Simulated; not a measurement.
# Molecular dynamics, with input and output: CH$_{5}$FSeSi (part 1 of 2)

System: CH$_{5}$FSeSi, SMILES FC[SiH2][SeH].
Method: RKS revPBE-d3bjatm/def2-SVP.

The geometry comes from this level: PBE0-D4/def2-TZVP.

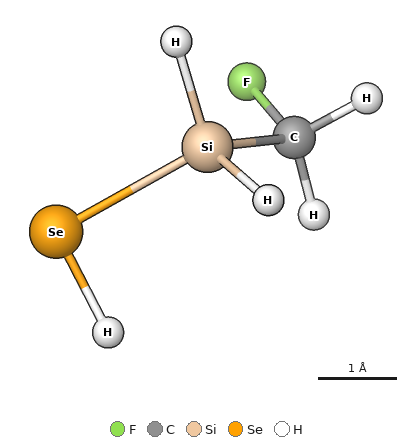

Figure 1. The input geometry (ball-and-stick view, seen at a tilt).

Input:
```yaml
crystal:
  periodic: [false, false, false]
  atoms:
    - {symbol: F, position_ang: [-1.479977, 1.485471, 0.042790]}
    - {symbol: C, position_ang: [-0.170212, 1.153434, 0.350264]}
    - {symbol: Si, position_ang: [0.070364, -0.724775, 0.377274]}
    - {symbol: Se, position_ang: [-0.334593, -1.707595, -1.633007]}
    - {symbol: H, position_ang: [0.070999, 1.574657, 1.334182]}
    - {symbol: H, position_ang: [0.489301, 1.626549, -0.385491]}
    - {symbol: H, position_ang: [-0.898412, -1.344075, 1.313326]}
    - {symbol: H, position_ang: [1.466472, -0.975112, 0.823892]}
    - {symbol: H, position_ang: [0.874656, -1.134854, -2.240231]}
basis:
  gaussian: {orbitals: def2-SVP}
hamiltonian: {xc: {name: revPBE}, dispersion: d3bjatm}
md: {timestep: 1 fs, n_steps: 30, ensemble: nve, temperature: 700, initial_velocities: maxwell_boltzmann, seed: 768}
```

Command:
```bash
dft run in.yaml --threads 4 --pin off --events-out ev --progress --plain --max-ram 10444MiB
```

Log:
```
Functional definition: revPBE
  name "revPBE"
  cite "Zhang & Yang, Phys. Rev. Lett. 80, 890 (1998) doi:10.1103/PhysRevLett.80.890"
  cite "Perdew, Burke & Ernzerhof, Phys. Rev. Lett. 77, 3865 (1996) doi:10.1103/PhysRevLett.77.3865"
  parameter kappa = 1.245
  parameter beta = 0.06672455060314922
  exchange = pbe_x(kappa = kappa, mu = beta*pi^2/3)
  correlation = pbe_c(beta = beta)
1138 factors; their error is unknown
mean field evaluation 1: about -77038.1292 eV, gradient 3.6e1 eV
mean field evaluation 2: about -77035.5409 eV, gradient 4.6e1 eV
mean field evaluation 4: about -77041.2861 eV, gradient 2.4e0 eV
mean field evaluation 8: about -77041.2926 eV, gradient 4.8e-2 eV
mean field evaluation 16: about -77041.1446 eV, gradient 1.1e-4 eV
mean field -77041.14463700 eV, -2831.2098450463 hartree, gradient 1.4e-5 eV, S^2 0.000000; 0 other end points of the search recorded, 0 dependent functions left out
the calculation of the forces begins
reference -77041.14467432 eV, -2831.2098464179 hartree; 34, 34 occupied and 69, 69 virtual orbitals, 1138 factors
md step     0: t =     0.00 fs  T =   700.0 K  F+E_penalty+E_count = -77041.61470975 eV  E_kin = 0.633374 eV  conserved = -77040.98133575 eV  (26 SCF iters)
these checks for a lower state are left out or cut short: starts, cluster_reference, orbital_swaps, neighbouring_geometries, increment
1138 factors; their error is unknown
mean field -77041.13275892 eV, -2831.2094085351 hartree, gradient 1.8e-5 eV, S^2 0.000000; 0 other end points of the search recorded, 0 dependent functions left out
the calculation of the forces begins
reference -77041.13279626 eV, -2831.2094099072 hartree; 34, 34 occupied and 69, 69 virtual orbitals, 1138 factors
md step     1: t =     1.00 fs  T =   685.6 K  F+E_penalty+E_count = -77041.60115662 eV  E_kin = 0.620326 eV  conserved = -77040.98083107 eV  (28 SCF iters, 3 dispersion substeps)
[... from here on the SCF iterations and repeated set-up lines of each step are left out, up to the last step ...]
md step     2: t =     2.00 fs  T =   605.3 K  F+E_penalty+E_count = -77041.52579038 eV  E_kin = 0.547684 eV  conserved = -77040.97810598 eV  (28 SCF iters, 3 dispersion substeps)
md step     3: t =     3.00 fs  T =   500.9 K  F+E_penalty+E_count = -77041.42839097 eV  E_kin = 0.453212 eV  conserved = -77040.97517853 eV  (29 SCF iters, 3 dispersion substeps)
md step     4: t =     4.00 fs  T =   420.0 K  F+E_penalty+E_count = -77041.35362086 eV  E_kin = 0.380004 eV  conserved = -77040.97361673 eV  (29 SCF iters, 3 dispersion substeps)
md step     5: t =     5.00 fs  T =   389.4 K  F+E_penalty+E_count = -77041.32615319 eV  E_kin = 0.352321 eV  conserved = -77040.97383192 eV  (29 SCF iters, 3 dispersion substeps)
md step     6: t =     6.00 fs  T =   406.1 K  F+E_penalty+E_count = -77041.34291064 eV  E_kin = 0.367470 eV  conserved = -77040.97544033 eV  (29 SCF iters, 3 dispersion substeps)
md step     7: t =     7.00 fs  T =   443.3 K  F+E_penalty+E_count = -77041.37872395 eV  E_kin = 0.401081 eV  conserved = -77040.97764335 eV  (29 SCF iters, 3 dispersion substeps)
md step     8: t =     8.00 fs  T =   464.9 K  F+E_penalty+E_count = -77041.39988738 eV  E_kin = 0.420664 eV  conserved = -77040.97922309 eV  (29 SCF iters, 3 dispersion substeps)
md step     9: t =     9.00 fs  T =   447.5 K  F+E_penalty+E_count = -77041.38389441 eV  E_kin = 0.404944 eV  conserved = -77040.97894996 eV  (28 SCF iters, 3 dispersion substeps)
md step    10: t =    10.00 fs  T =   398.8 K  F+E_penalty+E_count = -77041.33754238 eV  E_kin = 0.360819 eV  conserved = -77040.97672365 eV  (28 SCF iters, 3 dispersion substeps)
md step    11: t =    11.00 fs  T =   356.0 K  F+E_penalty+E_count = -77041.29642027 eV  E_kin = 0.322091 eV  conserved = -77040.97432950 eV  (29 SCF iters, 3 dispersion substeps)
md step    12: t =    12.00 fs  T =   356.7 K  F+E_penalty+E_count = -77041.29689646 eV  E_kin = 0.322734 eV  conserved = -77040.97416245 eV  (29 SCF iters, 3 dispersion substeps)
md step    13: t =    13.00 fs  T =   403.4 K  F+E_penalty+E_count = -77041.34146983 eV  E_kin = 0.365000 eV  conserved = -77040.97646969 eV  (29 SCF iters, 3 dispersion substeps)
md step    14: t =    14.00 fs  T =   460.7 K  F+E_penalty+E_count = -77041.39583651 eV  E_kin = 0.416867 eV  conserved = -77040.97896994 eV  (29 SCF iters, 3 dispersion substeps)
md step    15: t =    15.00 fs  T =   488.8 K  F+E_penalty+E_count = -77041.42187789 eV  E_kin = 0.442288 eV  conserved = -77040.97959034 eV  (29 SCF iters, 3 dispersion substeps)
md step    16: t =    16.00 fs  T =   475.6 K  F+E_penalty+E_count = -77041.40859961 eV  E_kin = 0.430301 eV  conserved = -77040.97829860 eV  (30 SCF iters, 3 dispersion substeps)
md step    17: t =    17.00 fs  T =   439.1 K  F+E_penalty+E_count = -77041.37379636 eV  E_kin = 0.397307 eV  conserved = -77040.97648977 eV  (29 SCF iters, 3 dispersion substeps)
md step    18: t =    18.00 fs  T =   407.3 K  F+E_penalty+E_count = -77041.34393573 eV  E_kin = 0.368488 eV  conserved = -77040.97544742 eV  (28 SCF iters, 3 dispersion substeps)
md step    19: t =    19.00 fs  T =   397.6 K  F+E_penalty+E_count = -77041.33504056 eV  E_kin = 0.359737 eV  conserved = -77040.97530348 eV  (29 SCF iters, 3 dispersion substeps)
md step    20: t =    20.00 fs  T =   413.9 K  F+E_penalty+E_count = -77041.34992309 eV  E_kin = 0.374474 eV  conserved = -77040.97544925 eV  (29 SCF iters, 3 dispersion substeps)
md step    21: t =    21.00 fs  T =   452.8 K  F+E_penalty+E_count = -77041.38567888 eV  E_kin = 0.409688 eV  conserved = -77040.97599097 eV  (29 SCF iters, 3 dispersion substeps)
md step    22: t =    22.00 fs  T =   502.5 K  F+E_penalty+E_count = -77041.43225407 eV  E_kin = 0.454633 eV  conserved = -77040.97762071 eV  (29 SCF iters, 3 dispersion substeps)
md step    23: t =    23.00 fs  T =   536.3 K  F+E_penalty+E_count = -77041.46481054 eV  E_kin = 0.485213 eV  conserved = -77040.97959725 eV  (29 SCF iters, 3 dispersion substeps)
md step    24: t =    24.00 fs  T =   526.1 K  F+E_penalty+E_count = -77041.45585627 eV  E_kin = 0.476043 eV  conserved = -77040.97981376 eV  (29 SCF iters, 3 dispersion substeps)
md step    25: t =    25.00 fs  T =   471.6 K  F+E_penalty+E_count = -77041.40448858 eV  E_kin = 0.426724 eV  conserved = -77040.97776427 eV  (29 SCF iters, 3 dispersion substeps)
md step    26: t =    26.00 fs  T =   405.4 K  F+E_penalty+E_count = -77041.34244441 eV  E_kin = 0.366842 eV  conserved = -77040.97560281 eV  (29 SCF iters, 3 dispersion substeps)
md step    27: t =    27.00 fs  T =   362.9 K  F+E_penalty+E_count = -77041.30347497 eV  E_kin = 0.328324 eV  conserved = -77040.97515054 eV  (28 SCF iters, 3 dispersion substeps)
md step    28: t =    28.00 fs  T =   353.6 K  F+E_penalty+E_count = -77041.29605344 eV  E_kin = 0.319918 eV  conserved = -77040.97613582 eV  (29 SCF iters, 3 dispersion substeps)
md step    29: t =    29.00 fs  T =   361.2 K  F+E_penalty+E_count = -77041.30465097 eV  E_kin = 0.326826 eV  conserved = -77040.97782458 eV  (29 SCF iters, 3 dispersion substeps)
these checks for a lower state are left out or cut short: starts, cluster_reference, orbital_swaps, neighbouring_geometries, increment
1138 factors; their error is unknown
mean field -77040.85939031 eV, -2831.1993624240 hartree, gradient 2.3e-5 eV, S^2 0.000000; 0 other end points of the search recorded, 0 dependent functions left out
the calculation of the forces begins
reference -77040.85942797 eV, -2831.1993638080 hartree; 34, 34 occupied and 69, 69 virtual orbitals, 1138 factors
1138 factors; their error is unknown
mean field evaluation 256: about -77041.0112 eV, gradient 2.6e-1 eV
mean field -77040.85939031 eV, -2831.1993624240 hartree, gradient 2.2e-5 eV, S^2 0.000000; 1 other end points of the search recorded, 0 dependent functions left out
the calculation of the forces begins
reference -77040.85942797 eV, -2831.1993638080 hartree; 34, 34 occupied and 69, 69 virtual orbitals, 1138 factors
md step    30: t =    30.00 fs  T =   356.9 K  F+E_penalty+E_count = -77041.30205285 eV  E_kin = 0.322917 eV  conserved = -77040.97913630 eV  (27 SCF iters, 3 dispersion substeps)
```

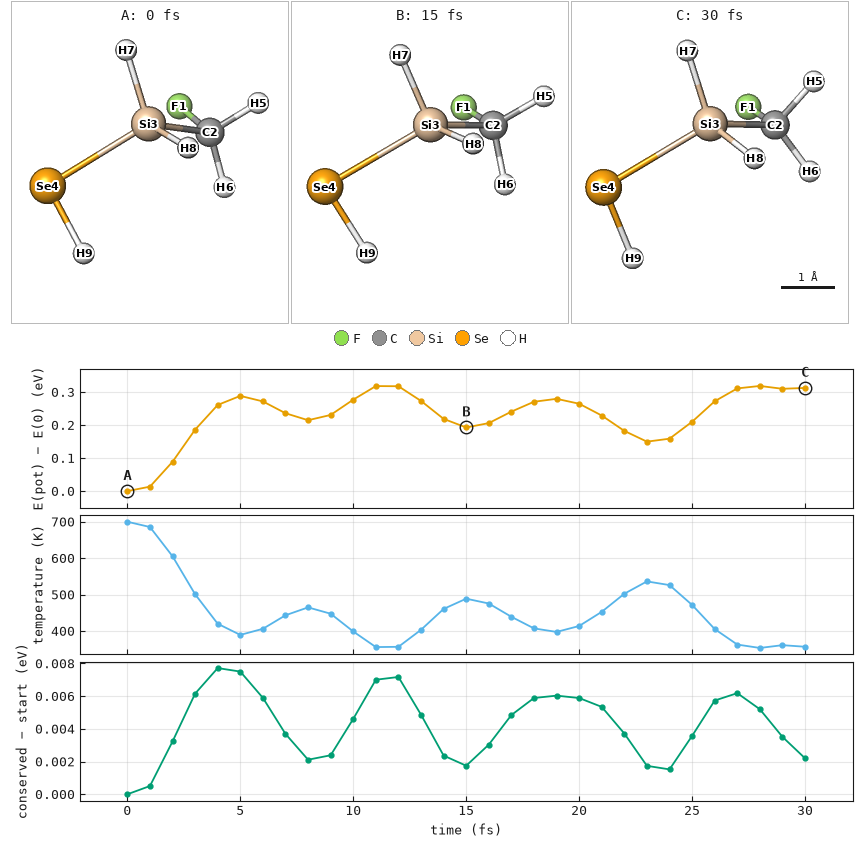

Figure 2. Frames of the molecular dynamics (ball-and-stick, seen at a tilt) above the curves, on which the letters mark them. The trajectory kept here has 31 frames over 30 fs. The temperature starts at 700 K, ranges from 354 to 700 K and averages 434 K over the second half. The potential energy ends 0.313 eV above its first value. The conserved quantity stays within 0.0077 eV. After an unweighted best fit of the last frame on the first, the root-mean-square displacement is 0.27 Å.

```
Total energy: -77041.30209051 eV, -2831.2156313561 hartree
Atom 0 at    -1.495210     1.708505     0.078619 Å, force    -0.067102    -0.411819    -0.372308 eV/Å
Atom 1 at    -0.246750     1.244088     0.495510 Å, force    -0.539059     0.076981     1.130182 eV/Å
Atom 2 at     0.107802    -0.719171     0.406892 Å, force    -1.122727     1.375330    -1.651344 eV/Å
Atom 3 at    -0.326730    -1.785120    -1.677769 Å, force     0.184003     0.458726     0.242996 eV/Å
Atom 4 at    -0.231259     1.470530     1.608110 Å, force     0.297459    -0.331172    -0.270782 eV/Å
Atom 5 at     0.521770     1.941372     0.088940 Å, force     0.242856    -0.484924    -0.335469 eV/Å
Atom 6 at    -0.771400    -1.433488     1.374680 Å, force     0.045431    -0.136766     0.106791 eV/Å
Atom 7 at     1.527758    -0.698326     0.648610 Å, force     1.200216    -0.326706     0.517051 eV/Å
Atom 8 at     0.496116    -0.899295    -2.599020 Å, force    -0.241078    -0.219650     0.632884 eV/Å
Dipole moment:     0.365668     0.059292     0.215141 e Å
```

Trajectory as extended XYZ (Å, eV, eV/Å), 31 frames, from step=0 to step=30:
```
9
Properties=species:S:1:pos:R:3:forces:R:3 step=0 time_fs=0.0 energy=-77041.61471 temperature=700.0
F    -1.4800    1.4855    0.0428   -0.5469   0.0468  -0.1351
C    -0.1702    1.1534    0.3503   -0.2977  -0.0431  -0.0619
Si    0.0704   -0.7248    0.3773    0.0791  -0.0466   0.0177
Se   -0.3346   -1.7076   -1.6330   -0.4018  -0.3282  -0.1856
H     0.0710    1.5747    1.3342    0.2587   0.2034   0.5637
H     0.4893    1.6265   -0.3855    0.4900   0.2264  -0.3721
H    -0.8984   -1.3441    1.3133   -0.2198  -0.1312   0.1914
H     1.4665   -0.9751    0.8239    0.3338  -0.0838   0.1258
H     0.8747   -1.1349   -2.2402    0.3046   0.1563  -0.1439
9
Properties=species:S:1:pos:R:3:forces:R:3 step=1 time_fs=1.0 energy=-77041.60116 temperature=685.6
F    -1.4787    1.4943    0.0436   -0.6585  -0.0264  -0.1688
C    -0.1778    1.1476    0.3614    0.1317   0.6247  -0.3232
Si    0.0717   -0.7201    0.3763    0.8277  -0.2347   0.0408
Se   -0.3352   -1.7110   -1.6347    0.2662   0.0496  -0.4137
H     0.0630    1.6107    1.3323    0.2507  -0.0083   0.4756
H     0.4944    1.6287   -0.3829    0.2059  -0.0454  -0.0659
H    -0.8672   -1.3588    1.2965   -0.5252  -0.2853   0.4492
H     1.4914   -0.9878    0.8569   -0.1921   0.0727  -0.1160
H     0.8988   -1.1025   -2.2467   -0.3064  -0.1468   0.1220
9
Properties=species:S:1:pos:R:3:forces:R:3 step=2 time_fs=2.0 energy=-77041.52579 temperature=605.3
F    -1.4777    1.5032    0.0442   -0.7338  -0.0970  -0.1955
C    -0.1852    1.1422    0.3723    0.5561   1.3389  -0.4145
Si    0.0733   -0.7156    0.3754    1.3737  -0.4476   0.1104
Se   -0.3358   -1.7145   -1.6364    0.7861   0.3741  -0.5661
H     0.0575    1.6466    1.3350    0.2007  -0.2940   0.2346
H     0.5014    1.6303   -0.3808   -0.0720  -0.2964   0.2250
H    -0.8411   -1.3762    1.2840   -0.7346  -0.3923   0.6223
H     1.5144   -0.9998    0.8888   -0.6045   0.2120  -0.3288
H     0.9200   -1.0716   -2.2519   -0.7716  -0.3977   0.3126
9
Properties=species:S:1:pos:R:3:forces:R:3 step=3 time_fs=3.0 energy=-77041.42839 temperature=500.9
F    -1.4771    1.5120    0.0448   -0.7741  -0.1604  -0.2128
C    -0.1922    1.1379    0.3828    0.8770   1.9640  -0.3832
Si    0.0753   -0.7111    0.3745    1.6370  -0.7118   0.2650
Se   -0.3363   -1.7179   -1.6382    1.1320   0.6225  -0.6334
H     0.0539    1.6797    1.3399    0.1351  -0.5916  -0.0318
H     0.5078    1.6292   -0.3767   -0.2696  -0.4666   0.4179
H    -0.8220   -1.3974    1.2774   -0.7961  -0.4037   0.6565
H     1.5317   -1.0097    0.9175   -0.8761   0.3221  -0.4958
H     0.9339   -1.0444   -2.2542   -1.0652  -0.5745   0.4177
9
Properties=species:S:1:pos:R:3:forces:R:3 step=4 time_fs=4.0 energy=-77041.35362 temperature=420.0
F    -1.4769    1.5207    0.0453   -0.7840  -0.2119  -0.2200
C    -0.1985    1.1352    0.3931    1.0477   2.3922  -0.3034
Si    0.0780   -0.7070    0.3737    1.6157  -1.0319   0.5113
Se   -0.3366   -1.7212   -1.6401    1.3142   0.7906  -0.6232
H     0.0515    1.7072    1.3445    0.0769  -0.8327  -0.2193
H     0.5116    1.6236   -0.3685   -0.3556  -0.5309   0.4800
H    -0.8105   -1.4224    1.2771   -0.7054  -0.3008   0.5428
H     1.5406   -1.0166    0.9415   -1.0122   0.3990  -0.6125
H     0.9375   -1.0228   -2.2525   -1.1972  -0.6737   0.4442
9
Properties=species:S:1:pos:R:3:forces:R:3 step=5 time_fs=5.0 energy=-77041.32615 temperature=389.4
F    -1.4771    1.5293    0.0457   -0.7686  -0.2481  -0.2169
C    -0.2040    1.1344    0.4031    1.0558   2.5601  -0.2257
Si    0.0812   -0.7031    0.3730    1.3632  -1.3753   0.8096
Se   -0.3368   -1.7244   -1.6420    1.3458   0.8772  -0.5435
H     0.0499    1.7267    1.3470    0.0397  -0.9693  -0.2741
H     0.5120    1.6128   -0.3558   -0.3231  -0.4855   0.4062
H    -0.8057   -1.4504    1.2820   -0.5071  -0.1064   0.3234
H     1.5398   -1.0197    0.9597   -1.0252   0.4420  -0.6786
H     0.9297   -1.0076   -2.2465   -1.1804  -0.6946   0.3996
9
Properties=species:S:1:pos:R:3:forces:R:3 step=6 time_fs=6.0 energy=-77041.34291 temperature=406.1
F    -1.4777    1.5378    0.0459   -0.7301  -0.2673  -0.2034
C    -0.2086    1.1356    0.4129    0.9056   2.4465  -0.1784
Si    0.0848   -0.6998    0.3727    0.9482  -1.6867   1.0932
Se   -0.3368   -1.7275   -1.6440    1.2292   0.8758  -0.3966
H     0.0487    1.7369    1.3469    0.0297  -0.9770  -0.1804
H     0.5093    1.5975   -0.3391   -0.1776  -0.3396   0.2068
H    -0.8058   -1.4793    1.2900   -0.2672   0.1294   0.0653
H     1.5291   -1.0185    0.9713   -0.9206   0.4503  -0.6926
H     0.9106   -0.9990   -2.2367   -1.0172  -0.6313   0.2861
9
Properties=species:S:1:pos:R:3:forces:R:3 step=7 time_fs=7.0 energy=-77041.37872 temperature=443.3
F    -1.4787    1.5462    0.0461   -0.6677  -0.2701  -0.1783
C    -0.2125    1.1388    0.4225    0.6204   2.0748  -0.1867
Si    0.0888   -0.6970    0.3727    0.4212  -1.9135   1.2975
Se   -0.3367   -1.7305   -1.6461    0.9577   0.7739  -0.1798
H     0.0478    1.7377    1.3451    0.0487  -0.8530   0.0529
H     0.5048    1.5789   -0.3205    0.0564  -0.1183  -0.0856
H    -0.8085   -1.5070    1.2986   -0.0416   0.3559  -0.1724
H     1.5097   -1.0130    0.9763   -0.6938   0.4221  -0.6487
H     0.8817   -0.9965   -2.2242   -0.7012  -0.4718   0.1011
9
Properties=species:S:1:pos:R:3:forces:R:3 step=8 time_fs=8.0 energy=-77041.39989 temperature=464.9
F    -1.4800    1.5544    0.0461   -0.5790  -0.2592  -0.1391
C    -0.2159    1.1437    0.4321    0.2622   1.5233  -0.2853
Si    0.0929   -0.6949    0.3732   -0.1928  -2.0236   1.3783
Se   -0.3365   -1.7334   -1.6482    0.5314   0.5623   0.1071
H     0.0473    1.7304    1.3438    0.0918  -0.6200   0.3874
H     0.5010    1.5591   -0.3027    0.3188   0.1302  -0.3994
H    -0.8115   -1.5313    1.3056    0.1370   0.5384  -0.3543
H     1.4836   -1.0035    0.9751   -0.3359   0.3560  -0.5398
H     0.8461   -0.9986   -2.2107   -0.2336  -0.2074  -0.1549
```

Run time: the run behind this (9 atoms in its input) took 29 s of wall time on 4 threads of Arm Neoverse V1. The host was shared, so the time is rough. The program was a development build.
